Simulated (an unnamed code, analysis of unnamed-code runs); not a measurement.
# V_Br in LiBr (Fm-3m), charge 0, part 2 of 2

How does the lattice of LiBr (Fm-3m) respond to V_Br at charge 0, and which states lie at the filling edge? The model is a cell of 54 host atoms with 1 Br taken out.

unnamed code; plane-wave PAW DFT, PBE; relaxation and single points of a defect supercell.

So far: The starting structure; Relaxation, PBE.

## Step 3: Single point on the relaxed structure

Level of this step: plane-wave PAW DFT, PBE; single point of a neutral defect supercell on the structure relaxed with PBE (unnamed code).

Defect states can disperse in a cell of this size, so the energy is taken again at a 2×2×2 shifted mesh, on the relaxed structure. This run also reports how far each state near the gap is spread, and the spin density at the nuclei.

The sampling is now a 2×2×2 shifted mesh.

Contents of q0_M1.point/input.yaml:

```yaml
crystal:
  checkpoint: "../q0_M1.relax_smeared.run"
  host: checkpoint
basis:
  ecutwfc: 420
  xc_grid: 2
hamiltonian:
  xc: pbe
kpoints:
  mp_grid: { grid: [2, 2, 2], shift: [0.5, 0.5, 0.5] }
magnetization:
  spin_polarized: true
  initial_magnetization: 1
  spin_locking: { lock_magnetization: hard }
scf:
  occupations: { method: fermi_dirac, width: 0.01 }
  max_iter: 100
output:
  forces: true
  eigenvalues: true
  charged_corrections:
    epsilon: 3.56
    static_epsilon: 12.63
    defect_position: [0.5, 0.5, 0.5]
  eigenstates: { localisation: true }
  populations: true
  efg: {}
  band_densities: [{ bands: [v1, v1] }, { bands: [c1, c1] }]
  write_density: true
  write_potential: true
  volumetric_format: npy
  elf: true
checkpoint:
  read: "../q0_M1.relax_smeared.run"
  write: "../q0_M1.point.run"
  compress: false
  write_wavefunctions: false
  write_every: 100000
```

Command:

```
$ dft run input.yaml --threads 4 --pin off --max-ram 7536MiB --backend cpu --events-out ev --progress --plain --runs-dir out
```

Numbers of over 12 decimals in the logs are rounded to 6 here.

The log of the run:

```text
[...]
crystal.checkpoint: the structure is that of <dir>, a `relax` run, at its step 3: its result, under pbe at a charge of 0 e; 53 atoms read, 0 with a starting moment; crystal.structure_sha256 for this input is
[...]
Crystal: 53 atoms, lattice volume = 1128.480 Å³
Basis set: ecut = 420 eV, 22123 PW (Γ), exchange–correlation on 160×160×160 points (8 copies of the dense FFT grid, shifted against one another)
Bands: 185, of which v1, the nominal top of the filled ones, is band 132 counted from 1 (131 counted from 0)
Symmetry: 1 space group operations
[...]
k-points: 4 of 8 (time reversal used)
[...]
Stability of the state it starts from, as read at its close in the collinear treatment: not read negative (Ritz values of 1 − χ₀K, real part plus size of imaginary part, from 1.0 to 1.1, by its mixing steps under no symmetry); [...]
Starting moments: Σ|m| = 1 μB on 53 of 53 sites; this step starts from the density that it was given
[...]
SCF iter   1: F=—  HF=-77968.763675 eV  |F-HF|=—  |Δ(HF+E_count)|=         —  Δρ=7.27e-4 (↑7.27e-4 ↓6.95e-4)  dr2=4.50e-2  dr2_m=3.14e-4  M=1.000 μB ∫|m|=1.018 μB  β_m=0.30  ethr=1.25e-5  ⟨swp⟩=13.4  Hψ=14891  notcnv=0  defer=80
eigensolver tolerance schedule calibrated: the retry pair's looser diagonalisation under-reported the residual by θ = 0.27 (0.11/decade); [...]
[...]
SCF iter   2: F=—  HF=-77968.757603 eV  |F-HF|=—  |Δ(HF+E_count)|=   6.07e-3  Δρ=4.90e-4 (↑4.90e-4 ↓4.56e-4)  dr2=2.11e-2  dr2_m=1.64e-4  M=1.000 μB ∫|m|=1.016 μB  β_m=0.61  ethr=1.25e-5  ⟨swp⟩=2.0  Hψ=1729  notcnv=0  defer=208
[...]
SCF iter   6: F=-77968.753391 eV  HF=-77968.753391 eV  |F-HF|=3.39e-9  |Δ(HF+E_count)|=   2.07e-7  Δρ=7.38e-7 (↑7.38e-7 ↓7.12e-7)  dr2=3.60e-8  dr2_m=2.08e-10  M=1.000 μB ∫|m|=1.015 μB  ethr=2.93e-11  ⟨swp⟩=26.2  Hψ=14601  notcnv=0
SCF 1 converged in 6 iterations: F = -77968.753391 eV  dr2 = 3.60e-8
[...]
SCF converged after 6 iterations
[...]
Magnetization: 1.0000 μB (132.0000 up, 131.0000 down)
Absolute magnetization: 1.0145 μB (∫|ρ↑−ρ↓|, with the PAW one-centre terms)
[...]
Per-site moments (μB) at R_I (Å): [(5.9092773524692835e-5, 1.133384), (0.000438777, 1.135660), (0.00138731, 1.135701), [... 50 left out ...]
Free energy (F): -77968.753391 eV
[...]
Internal energy: -77968.753391 eV  (E = F + TS)
E sigma→0 (E₀):  -77968.753391 eV
Fermi energy:    5.900234 (↑ 6.322670, ↓ 3.987864) eV
[...]
--- Forces (eV/Å), atoms counted from 1 ---
  atom   1  Li     0.00277780     0.00200292     0.00163769
  atom   2  Br    -0.00021282     0.00257260    -0.00472987
  [... 21 atoms left out ...]
  atom  24  Br     0.00157379     0.01811183    -0.01751745
  [... 3 atoms left out ...]
  atom  28  Li    -0.00186851     0.00046995     0.05871377
  atom  29  Br     0.01350131     0.01722394    -0.00131645
  [... 2 atoms left out ...]
  atom  32  Li     0.00243876     0.05340693    -0.00169327
  [... 1 atom left out ...]
  atom  34  Li    -0.05509616     0.00203306    -0.00178948
  [... 4 atoms left out ...]
  atom  39  Br    -0.01824093     0.01427101    -0.00464223
  [... 4 atoms left out ...]
  atom  44  Li     0.05911826    -0.00221061    -0.00007980
  atom  45  Br     0.00045795     0.01985057     0.01572082
  atom  46  Li     0.00377377    -0.05706491     0.00008660
  [... 3 atoms left out ...]
  atom  50  Li     0.00250705     0.00180861    -0.05793383
  [... 3 atoms left out ...]
  max |Σ_I F_I| component: 3.59e-6 eV/Å
--- PAW observables at the nuclei: V_zz in 10²¹ V/m², potentials from the cell's mean, atoms counted from 1 ---
  [... 46 lines on atoms farther from the defect left out ...]
  atom  24  Br V_zz =    +0.958932   η = 0.0904   by run symmetry: allowed
            electrostatic potential = -4905.036397 V   contact ρ = 293236.910868 e/Å³   contact ρ_s (e/Å³): all electrons +0.462134, valence +0.450825
  [... 6 lines on atoms farther from the defect left out ...]
  atom  28  Li V_zz =    +0.011038   η = 0.1509   by run symmetry: allowed
[...]
atom  29  Br V_zz =    +1.134656   η = 0.1108   by run symmetry: allowed
[...]
atom  32  Li V_zz =    +0.009941   η = 0.0298   by run symmetry: allowed
[...]
atom  34  Li V_zz =    +0.010581   η = 0.0504   by run symmetry: allowed
[...]
atom  39  Br V_zz =    +1.069323   η = 0.1047   by run symmetry: allowed
[...]
atom  44  Li V_zz =    +0.009626   η = 0.3253   by run symmetry: allowed
[...]
atom  45  Br V_zz =    +1.080023   η = 0.0721   by run symmetry: allowed
[...]
atom  46  Li V_zz =    +0.010181   η = 0.0153   by run symmetry: allowed
[...]
atom  50  Li V_zz =    +0.010423   η = 0.1666   by run symmetry: allowed
[...]
--- Band table (eV; the first three rows and the last of 8) ---
[...]
[... further k-points left out ...]
--- Löwdin populations: 53 sites ---
  site symbol       q [e]    m [muB]
     0     Li      2.3786     0.0014
     1     Br      7.5573     0.0004
  [... 21 atoms left out ...]
    23     Br      7.5593     0.0117
  [... 3 atoms left out ...]
    27     Li      2.4248     0.0876
    28     Br      7.5593     0.0116
  [... 2 atoms left out ...]
    31     Li      2.4268     0.0909
  [... 1 atom left out ...]
    33     Li      2.4264     0.0904
  [... 4 atoms left out ...]
    38     Br      7.5594     0.0117
  [... 4 atoms left out ...]
    43     Li      2.4249     0.0881
    44     Br      7.5592     0.0116
    45     Li      2.4258     0.0893
  [... 3 atoms left out ...]
    49     Li      2.4257     0.0891
  [... 3 atoms left out ...]
  spilling = 0.007498 (of n_electrons = 263.000000)
--- Band densities, each state counted as filled ---
  window                                       electrons  max residual (eV)  cut levels
  bands: [v1, v1]                    1.000000 + 1.000000             1.1e-4           0
  bands: [c1, c1]                    1.000000 + 1.000000             4.5e-4           0
```

Run time: 36 s. Hardware: 4 threads of AMD EPYC 9R45, shared host; peak memory 4.3 GiB; 2.1 min of CPU time.

Under PBE at a 2×2×2 shifted mesh the largest force component on this structure is 0.06 eV/Å.

From eigenstates.tsv, first k-point; energies on the run's zero. The participation number counts the atoms that a state is spread over, of 53; bands count from 0.

```csv
spin,band,energy (eV),occupation,participation,largest share on,share
down,125,1.554,1.00,20.1,Br20,0.10
down,126,1.592,1.00,26.9,Br24,0.06
down,127,1.619,1.00,25.9,Br29,0.05
down,128,1.619,1.00,25.7,Br14,0.05
down,129,1.723,1.00,27.5,Br6,0.05
down,130,1.725,1.00,27.2,Br41,0.05
down,131,6.237,0.00,14.9,Li32,0.10
down,132,7.155,0.00,48.1,Li1,0.04
down,133,7.538,0.00,47.8,Li23,0.03
down,134,7.684,0.00,45.4,Br2,0.03
down,135,7.872,0.00,49.4,Li1,0.03
up,126,1.588,1.00,27.1,Br24,0.06
up,127,1.615,1.00,26.1,Br49,0.05
up,128,1.615,1.00,25.9,Br14,0.05
up,129,1.721,1.00,27.3,Br6,0.05
up,130,1.722,1.00,26.9,Br41,0.05
up,131,5.362,1.00,10.8,Li32,0.12
up,132,7.082,0.00,49.8,Li1,0.03
up,133,7.511,0.00,44.6,Li23,0.03
up,134,7.592,0.00,41.6,Li44,0.04
up,135,7.842,0.00,46.6,Li50,0.04
up,136,7.843,0.00,46.5,Li34,0.04
```

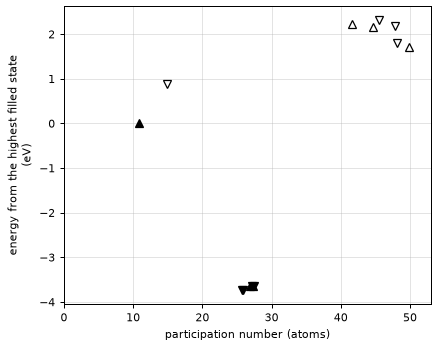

States next to the filling edge at the first k-point: energy against spread. Filled marks are occupied, open marks empty; triangles up and down are the spins.

Under PBE at the first k-point of a 2×2×2 shifted mesh, the highest filled state is spin up, spread over 11 of 53 atoms, and the lowest empty one, 0.88 eV above it, is spin down, spread over 15 of 53 atoms.

Löwdin populations of the atoms near the centre, and their excess over far atoms of the same element, which can also hold differences between inequivalent host sites (the log counts sites from 0):

```csv
atom,distance from the centre (Å),electrons,excess
Li46,2.75,2.426,0.049
Li34,2.76,2.426,0.049
Li32,2.76,2.427,0.050
Li50,2.77,2.426,0.049
Li44,2.77,2.425,0.048
Li28,2.77,2.425,0.048
Br24,3.86,7.559,0.000
Br45,3.86,7.559,0.000
```

The atoms' spheres hold 0.24 of the 1 μB, none over 0.03 μB.

Contact couplings A = (2/3) μ0 ge μB gN μN ρs / (2S h), for each element's most abundant magnetic isotope:

```csv
atom,isotope,distance from the centre (Å),contact spin density (e/Å³),A (MHz)
Br26,79Br,3.87,0.491,81.7
Br33,79Br,3.87,0.489,81.4
Br45,79Br,3.86,0.488,81.3
Br29,79Br,3.87,0.486,80.9
Br10,79Br,3.87,0.485,80.8
Br22,79Br,3.87,0.480,79.9
Br16,79Br,3.88,0.466,77.6
Br31,79Br,3.88,0.463,77.1
Br24,79Br,3.86,0.462,77.0
Br12,79Br,3.87,0.461,76.8
```

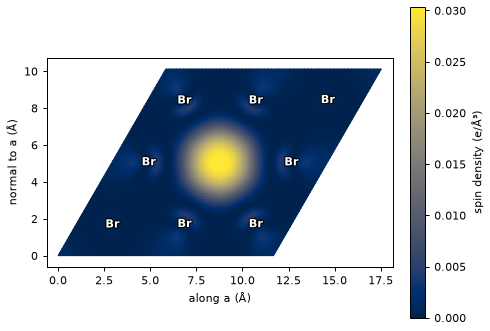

Spin density in the ac plane at fractional y = 0.500, through the centre, with atoms of Br within 0.45 Å of it.

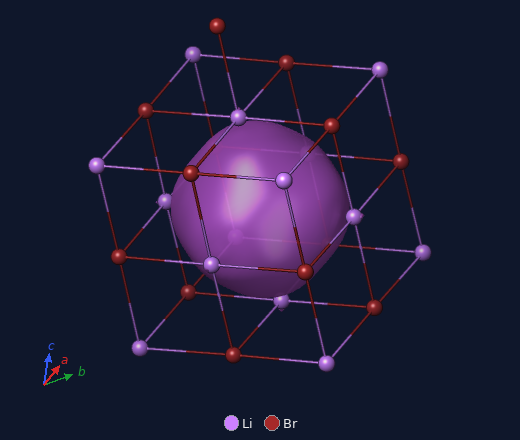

Surface of spin density = 0.0057 e/Å³, which holds about 70 % of the integral of its size. Atoms within 5.5 Å of the centre are drawn.

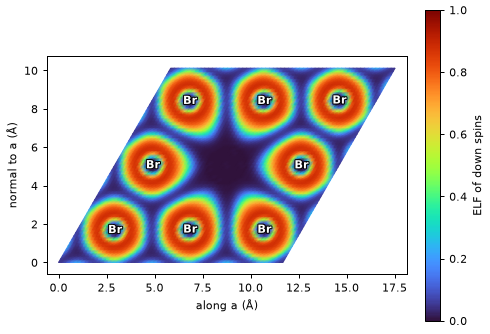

ELF of down spins in the ac plane at fractional y = 0.500, through the centre, with atoms of Br within 0.45 Å of it. It is the smooth field of the valence electrons, not physical close to the nuclei.

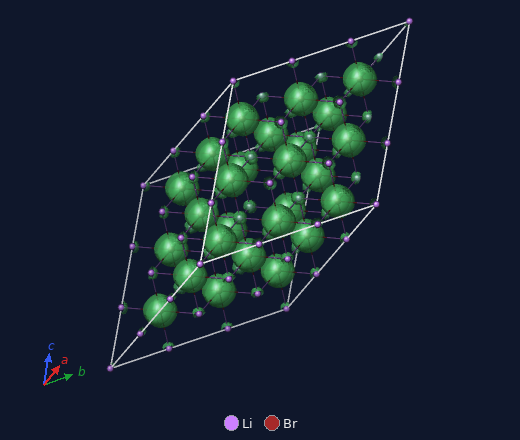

Surface of ELF of down spins = 0.85. Bonds to atoms that aren't drawn are left out.

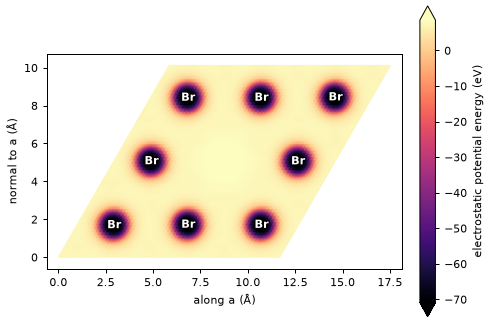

Electrostatic potential energy in the ac plane at fractional y = 0.500, through the centre, with atoms of Br within 0.45 Å of it. With pseudopotentials it is smooth inside the atoms' cores, unlike the true potential.

## Step 4: A faulty input

The same state is set up once more, with less care.

Contents of q0_M1.try0/input.yaml:

```yaml
crystal:
  lattice:
    - [0.0, 8.26332067, 8.26332067]
    - [8.26332067, 0.0, 8.26332067]
    - [8.26332067, 8.26332067, 0.0]
  atoms:
    - { symbol: Li, position: [-0.00034983, -5.089e-05, -0.00053472] }
    - { symbol: Br, position: [0.16634449, 0.16733481, 0.16613109] }
[... 9 atom lines left out ...]
    - { symbol: Br, position: [0.16834331, 0.50038617, 0.8309063] }
[... 11 atom lines left out ...]
    - { symbol: Br, position: [0.49954082, 0.16924226, 0.83056343] }
[... 1 atom line left out ...]
    - { symbol: Br, position: [0.49984121, 0.50002781, 0.16892967] }
[... 1 atom line left out ...]
    - { symbol: Li, position: [0.33157526, 0.33300223, 0.66732109] }
    - { symbol: Br, position: [0.49947807, 0.50052638, 0.83087814] }
[... 2 atom lines left out ...]
    - { symbol: Li, position: [0.33336839, 0.66692539, 0.33287594] }
[... 1 atom line left out ...]
    - { symbol: Li, position: [0.33283105, 0.66725989, 0.66623734] }
[... 4 atom lines left out ...]
    - { symbol: Br, position: [0.8310967, 0.16924945, 0.49951557] }
[... 4 atom lines left out ...]
    - { symbol: Li, position: [0.66754615, 0.33219524, 0.33251854] }
    - { symbol: Br, position: [0.8306683, 0.50069, 0.49930477] }
    - { symbol: Li, position: [0.66694832, 0.33314057, 0.66638564] }
[... 3 atom lines left out ...]
    - { symbol: Li, position: [0.66691277, 0.66777667, 0.33169498] }
[... 2 atom lines left out ...]
    - { symbol: Br, position: [0.83290033, 0.83402218, 0.83274962] }
  host:
    repeats: [3, 3, 3]
    atoms:
      - { symbol: Li, position: [0.0, 0.0, 0.0] }
      - { symbol: Br, position: [0.5, 0.5, 0.5] }
basis:
  ecutwfc: 420
  xc_grid: 2
hamiltonian:
  xc: pbe
  hubbard: { sites: [{ species: Li, l: f, u_eff: 4.0 }] }
kpoints:
  mp_grid: { grid: [1, 1, 1] }
magnetization:
  spin_polarized: true
  initial_magnetization: 1
  spin_locking: { lock_magnetization: hard }
scf:
  occupations: { method: fermi_dirac, width: 0.01 }
  max_iter: 60
output:
  forces: true
  eigenvalues: true
  charged_corrections:
    epsilon: 3.56
    static_epsilon: 12.63
    defect_position: [0.5, 0.5, 0.5]
```

The log of the run:

```text
Error: inconsistent input (hamiltonian.hubbard.sites[].l, hamiltonian.hubbard.sites[].shell): the file of Li doesn't list 4f, and it can't be added: PBE doesn't bind the shell 4f of the free atom, whose level lies at +0.99 eV. [...]
```

It took 0.04 s on 4 threads; peak memory 0.12 GiB.

The program refused the input before any cycle.

The program's message: “Error: inconsistent input (hamiltonian.hubbard.sites[].l, hamiltonian.hubbard.sites[].shell): the file of Li doesn't list 4f, and it can't be added: PBE doesn't bind the shell 4f of the free atom, who …”

The fault put into the input: a U on a shell that isn't there.

What was changed: hamiltonian.hubbard = {"sites": [{"species": "Li", "l": "f", "u_eff": 4.0}]}.

From the caveats of place-levels on the PBE run of this state at a 2×2×2 shifted mesh, each cut to its opening words:

- charge 0 (1 μB): its alignment with the host at atomic sites is doubtful: the cell is too small to show whether the defect's potential has decayed: take a larger one

## Step 5: Outcome

| Quantity | Value |
| --- | --- |
| charge | 0 |
| total moment | 1.00 μB, locked in the input |
| energy gained in the first finished relaxation of this state as set up | 0.10 eV, from the randomly displaced start |
| largest displacement from the ideal sites | 0.03 Å |
| atoms nearest to the centre | Li 2.75, Li 2.76, Li 2.76, Li 2.77, Li 2.77, Li 2.77 Å |
| highest filled state at the first k-point | spin up, spread over 11 of 53 atoms |
| lowest empty state at the first k-point | 0.88 eV above it, spin down, spread over 15 of 53 atoms |
| largest contact hyperfine coupling | 82 MHz (79Br, Br26) |

In words: At charge 0 the cell relaxes by 0.10 eV from its start (a figure that depends in part on that start) in its first finished relaxation; after the last one (PBE) atoms stand up to 0.03 Å from the ideal sites; at the first k-point the highest filled state is spread over 11 of 53 atoms and the lowest empty one lies 0.88 eV above it. place-levels (PBE) holds charge 0 at 1 μB, and puts (+1/0) at 3.99 eV above the valence top, with a gap of 4.91 eV. The energy fell by 0.105 eV from the randomly displaced start; against the sites as typed, Br26 ends farthest off, by 0.03 Å, once the mean shift is taken out. Keep in mind: PBE makes the gap too small and tends to spread out bound carriers.

[Logs are printed without paths, hosts, clocks, repeated set-up lines and the standing remarks that a program may print on its own settings, such as how far it seeks lower states.]

[Hosts, paths, dates, database ids (printed as entryN), source tags and the programs' standing remarks are cut or masked in the printed files.]

[A defect's name tells the site on which it was built; relaxed atoms can leave that site.]

[For some hosts the program warned that the k-mesh of the response run may be too coarse for force constants and the static dielectric constant; such warnings are not shown here.]
